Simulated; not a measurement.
# How the atoms sit in CdP₂

CdP₂, tetragonal, space group P4₃2₁2 (No. 96), with a = 5.271 Å and c = 19.699 Å. The picture shows the structure after relaxing cell and atoms with PBEsol.

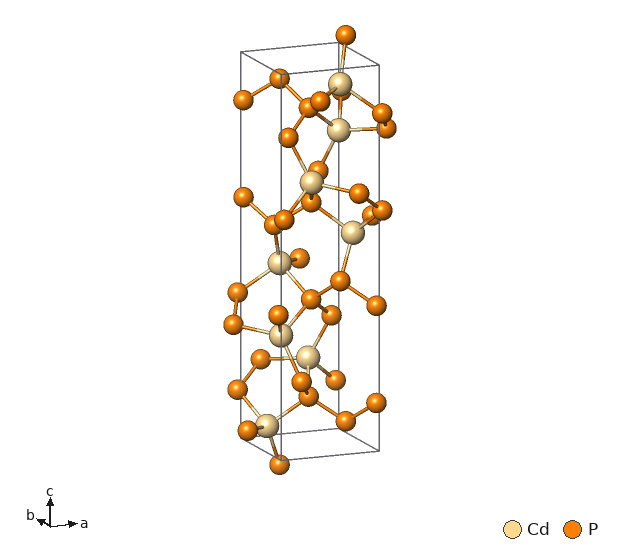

The frame is the conventional cell. Atoms beyond the cell are drawn where they complete the neighbours of those inside.

## Exercises

1. How many P atoms surround each Cd, and how far away?
2. And seen from P: to which atoms is it bound?

## Answers

1. Four P, 2.52–2.57 Å away.
2. To two Cd and two P.

The run says nothing on whether this crystal structure is the stable one.

Run time: 64 s on 4 threads of Intel Xeon Platinum 8488C (Sapphire Rapids), shared host (cell relaxation, PBEsol, CdP2, 24 atoms, k-mesh 5×5×2, cutoff 420 eV).
